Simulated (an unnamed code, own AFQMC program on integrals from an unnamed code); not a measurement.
# ZrGe (singlet): AFQMC on the coupled-cluster ladder at distance Zr1–Ge2 = 4.325 Å, def2-SVP, part 2 of 2

unnamed code, Gaussian basis, and an in-house AFQMC program on its integrals; all values are calculated; def2-SVP, frozen cores. Earlier steps stand in the parts before.

## Step 10: UHF

in.yaml

```yaml
crystal:
  periodic: [false, false, false]
  atoms:
    - {symbol: Zr, position_ang: [0.000000, 0.000000, 0.000000]}
    - {symbol: Ge, position_ang: [0.000000, 0.000000, 4.325000]}
basis:
  gaussian: {orbitals: def2-SVP}
magnetization: {spin_polarized: true, initial_magnetization: 0}
hamiltonian: {xc: hf}
output: {orbitals: {seedname: orbitals}}
```

Launch:

```sh
$ dft run in.yaml --threads 1 --pin off --events-out ev --progress --plain --max-ram 1382MiB
```

Output, shortened:

```text
Functional definition: HF
  name "HF"
  cite "Fock, Z. Phys. 61, 126 (1930) doi:10.1007/BF01340294"
  parent pbe
[...]
643 factors; integrals over basis functions are off by at most 1.9e-4 eV
[...]
mean field -57728.86143181 eV, -2121.4965275914 hartree, gradient 2.7e-6 eV, S^2 2.441196; 18 other end points of the search recorded, 0 dependent functions left out
reference -57728.86143181 eV, -2121.4965275914 hartree; 22, 22 occupied and 41, 41 virtual orbitals, 643 factors
Total energy: -57728.86143181 eV, -2121.4965275914 hartree
```

It took 19 s on 1 thread of AMD EPYC 9R45 (Zen 5), shared host.

From the report: ⟨S²⟩ of the determinant 2.441 (pure singlet: 0.00). The determinant is far from a pure spin state, so its energy mixes those of several spin states (harmless only where they are near-degenerate, as at dissociation).

## Step 11: CCSD(T) on UHF

Edit in.yaml of step 10 so:

```diff
@@ -8,3 +8,2 @@
 magnetization: {spin_polarized: true, initial_magnetization: 0}
-hamiltonian: {xc: hf}
-output: {orbitals: {seedname: orbitals}}
+correlation: {method: ccsd_t, electrons: outside_noble_gas, hamiltonian_folder: ham}
```

Launched as before.

Output, shortened:

```text
Functional definition: HF
  name "HF"
  cite "Fock, Z. Phys. 61, 126 (1930) doi:10.1007/BF01340294"
  parent pbe
[...]
643 factors; integrals over basis functions are off by at most 1.9e-4 eV
[...]
mean field -57728.86143181 eV, -2121.4965275914 hartree, gradient 6.0e-8 eV, S^2 2.441196; 53 other end points of the search recorded, 0 dependent functions left out
determinant -57728.86143181 eV, -2121.4965275914 hartree, with singles and doubles -57731.63479441 eV, -2121.5984467869 hartree
determinant -57728.85578840 eV, -2121.4963202000 hartree, with singles and doubles -57731.64098966 eV, -2121.5986744584 hartree
determinant -57728.84513478 eV, -2121.4959286864 hartree, with singles and doubles -57731.66206030 eV, -2121.5994487901 hartree
determinant -57728.67885250 eV, -2121.4898179254 hartree, with singles and doubles -57731.52756785 eV, -2121.5945062836 hartree
[...]
determinant -57728.65481110 eV, -2121.4889344204 hartree, with singles and doubles -57731.55223470 eV, -2121.5954127737 hartree
determinant -57728.47561499 eV, -2121.4823490846 hartree, with singles and doubles -57731.44928314 eV, -2121.5916293738 hartree
determinant -57728.46602876 eV, -2121.4819967973 hartree, with singles and doubles -57731.44144489 eV, -2121.5913413232 hartree
18 core orbitals not correlated: weight in the atoms' cores, before any rotation towards them, 0.999 or more for the frozen orbitals, at most 0.000 for the correlated occupied ones
reference -57728.84513475 eV, -2121.4959286855 hartree; 4, 4 occupied and 41, 41 virtual orbitals, 643 factors
second order -2.00450821 eV of doubles, -0.00000000 eV of singles
cycle   1  -2.82161367 eV  change    1.1e-6 eV  update   1.9e-5
cycle   2  -2.82161293 eV  change    7.4e-7 eV  update   7.3e-6
perturbative correction -0.09497199 eV, -0.0034901561 hartree
Total energy: -57731.76171967 eV, -2121.6031112042 hartree
```

Run time: 1.7 min. Hardware: 1 thread of AMD EPYC 9R45 (Zen 5), shared host.

From the report: ⟨S²⟩ of the determinant 2.346 (pure singlet: 0.00); correlation -2.9166 eV; T1 0.068; largest double amplitude 0.10. The determinant is far from a pure spin state, so its energy mixes those of several spin states (harmless only where they are near-degenerate, as at dissociation).

This run also writes the integrals to the folder ham.

## Step 12: CCSDT(Q) on UHF

Edit in.yaml of step 11 so:

```diff
@@ -8,2 +8,2 @@
 magnetization: {spin_polarized: true, initial_magnetization: 0}
-correlation: {method: ccsd_t, electrons: outside_noble_gas, hamiltonian_folder: ham}
+correlation: {method: ccsdt_q, electrons: outside_noble_gas}
```

Launched as before.

Output, shortened:

```text
Functional definition: HF
  name "HF"
  cite "Fock, Z. Phys. 61, 126 (1930) doi:10.1007/BF01340294"
  parent pbe
[...]
1018 factors; integrals over basis functions are off by at most 1.5e-7 eV
[...]
mean field -57728.86144451 eV, -2121.4965280582 hartree, gradient 2.6e-8 eV, S^2 2.441207; 51 other end points of the search recorded, 0 dependent functions left out
determinant -57728.86144451 eV, -2121.4965280582 hartree, with singles and doubles -57731.63480280 eV, -2121.5984470954 hartree
determinant -57728.85580361 eV, -2121.4963207588 hartree, with singles and doubles -57731.64100006 eV, -2121.5986748405 hartree
determinant -57728.84514694 eV, -2121.4959291335 hartree, with singles and doubles -57731.66206940 eV, -2121.5994491245 hartree
determinant -57728.67886666 eV, -2121.4898184459 hartree, with singles and doubles -57731.52757679 eV, -2121.5945066121 hartree
[...]
determinant -57728.65481638 eV, -2121.4889346141 hartree, with singles and doubles -57731.55224433 eV, -2121.5954131276 hartree
determinant -57728.47562000 eV, -2121.4823492690 hartree, with singles and doubles -57731.44929328 eV, -2121.5916297463 hartree
determinant -57728.46603438 eV, -2121.4819970037 hartree, with singles and doubles -57731.44143246 eV, -2121.5913408664 hartree
18 core orbitals not correlated: weight in the atoms' cores, before any rotation towards them, 0.999 or more for the frozen orbitals, at most 0.000 for the correlated occupied ones
reference -57728.84514694 eV, -2121.4959291335 hartree; 4, 4 occupied and 41, 41 virtual orbitals, 1018 factors
second order -2.00450313 eV of doubles, -0.00000000 eV of singles
cycle   1  -2.47316956 eV  change   -4.7e-1 eV  update   9.1e-2
[...]
cycle  67  -2.96325215 eV  change   -4.1e-8 eV  update   5.8e-7
perturbative correction -0.00692444 eV, -0.0002544686 hartree
Total energy: -57731.81532354 eV, -2121.6050811100 hartree
```

Run time: 2.4 min. Hardware: 1 thread of AMD EPYC 9R45 (Zen 5), shared host; peak memory 0.42 GiB.

From the report: ⟨S²⟩ of the determinant 2.346 (pure singlet: 0.00); correlation -2.9702 eV; T1 0.076; largest double amplitude 0.12. The determinant is far from a pure spin state, so its energy mixes those of several spin states (harmless only where they are near-degenerate, as at dissociation).

## Step 13: Phaseless AFQMC, CISD trial on UHF

It reads the integrals that the CCSD(T) run on this determinant wrote.

Launch:

```sh
$ afqmc ham --method phaseless --trial cisd --walkers 60 --populations 1 --least-time 40 --time-step 0.005 --steps-per-block 50 --equilibration-blocks 40 --max-blocks 300 --target-error 0.00068 --factor-cut 1e-05 --start spin_pure --seed 2939 --release-times 0.24,0.6,1.2,2,3,4.2 --release-step 0.04 --release-every 4 --taylor-order 6
```

Output:

```text
orbitals 45  electrons 4 4  factors 343 of 643
reference energy -2121.49592869 Eh
CCSD correlation -0.10369230 Eh in 21 cycles, weight of the determinant in the CISD state 0.8111
energy of the start -2121.591911 Eh
 block  time / (1/Eh)  mean weight  energy / Eh
     1     0.250  1.0001  -2121.593503
     2     0.500  1.0010  -2121.595673
     3     0.750  0.9991  -2121.597081
     4     1.000  0.9997  -2121.598198
     5     1.250  0.9990  -2121.598664
     6     1.500  1.0015  -2121.600820
     7     1.750  1.0007  -2121.600559
     8     2.000  0.9993  -2121.600266
     9     2.250  0.9992  -2121.601551
    10     2.500  0.9999  -2121.601850
    11     2.750  0.9995  -2121.601093
    16     4.000  1.0003  -2121.601681
    21     5.250  0.9988  -2121.601907
    26     6.500  1.0010  -2121.603756
    31     7.750  1.0005  -2121.606137
    36     9.000  0.9999  -2121.601407
    41    10.250  1.0003  -2121.605758
    46    11.500  0.9982  -2121.591743
    51    12.750  1.0008  -2121.604588
    56    14.000  0.9988  -2121.597074
    61    15.250  1.0016  -2121.607863
    66    16.500  0.9988  -2121.603329
    71    17.750  1.0005  -2121.601928
    76    19.000  0.9937  -2121.621079
    81    20.250  1.0006  -2121.603091
    86    21.500  1.0021  -2121.605283
    91    22.750  1.0013  -2121.602783
    96    24.000  0.9994  -2121.606115
   101    25.250  0.9997  -2121.606445
   106    26.500  0.9982  -2121.603046
   111    27.750  1.0022  -2121.600821
   116    29.000  1.0004  -2121.596757
   121    30.250  0.9978  -2121.602745
   126    31.500  1.0015  -2121.599009
   131    32.750  0.9998  -2121.601524
   136    34.000  0.9997  -2121.600889
   141    35.250  0.9985  -2121.597993
   146    36.500  0.9982  -2121.598775
   151    37.750  0.9998  -2121.601540
   156    39.000  1.0020  -2121.601091
   161    40.250  0.9996  -2121.601221
   166    41.500  1.0014  -2121.603859
   171    42.750  1.0012  -2121.601097
   176    44.000  1.0003  -2121.601538
   181    45.250  1.0015  -2121.602303
   186    46.500  1.0009  -2121.602709
   191    47.750  1.0001  -2121.606945
   196    49.000  1.0010  -2121.601798
blocks merged  error / Eh  count
     1  0.000306  160
     2  0.000370  80
     4  0.000452  40
     8  0.000519  20
    16  0.000580  10
released: time / (1/Eh)  energy / Eh  error  mean overlap
  0.24  -2121.603278  0.000631  0.9879
  0.60  -2121.603344  0.000511  1.0035
  1.20  -2121.604313  0.000431  0.9884
  2.00  -2121.604448  0.000562  1.0203
  3.00  -2121.604269  0.001452  1.0068
  4.20  -2121.608070  0.002157  0.8091
energy -2121.602428 +/- 0.000519 Eh
```

Hardware: 1 thread of AMD EPYC 9R45 (Zen 5), shared host.

Energy -57731.7431 ± 0.0141 eV. Caveats: constraint bias not in the error.

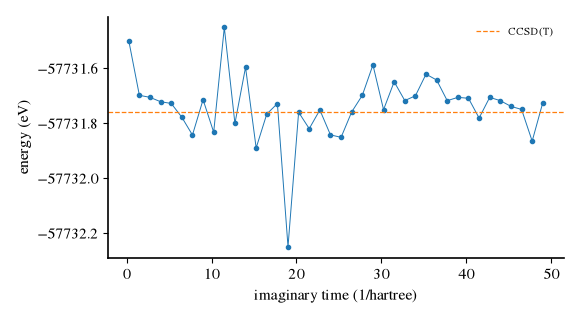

Block energies along the walk.

## Step 14: All levels side by side

On the UHF determinant, counted from CCSDT(Q) (a yardstick, not exact):

```
                                              level  energy (eV)  from CCSDT(Q) (kJ/mol)  statistical error (kJ/mol)
                                                 HF  -57728.8451                  +286.6                                     
                                                MP2  -57730.8496                   +93.2                                     
                                               CCSD  -57731.6667                   +14.3                                     
                                            CCSD(T)  -57731.7617                    +5.2                                     
                                           CCSDT(Q)  -57731.8153                     0.0                                     
Phaseless AFQMC, CISD trial, step 0.005, 60 walkers  -57731.7431                    +7.0                         1.4
```

The functionals' totals stand on their own zeros and serve differences with other points: PBE -57776.508 eV; r2SCAN -57785.227 eV; PBE0 -57777.376 eV; B3LYP -57786.664 eV; wB97M-V -57779.565 eV; B2PLYP -57769.281 eV.

## Step 15: What came out

What follows sums up all 2 parts.

| quantity | value |
| --- | --- |
| CCSD(T) on UHF from CCSDT(Q) | +5.2 kJ/mol |
| Phaseless AFQMC, CISD trial on UHF from CCSDT(Q) | +7.0 ± 1.4 kJ/mol |

What this shows: On UHF the phaseless walk with the CISD trial lies +7.0 kJ/mol from CCSDT(Q), 5 times its error bar. Error bars are statistical and leave out the constraint, the time step and what remains of the start. Zr carries a core potential, and spin-orbit coupling is left out.
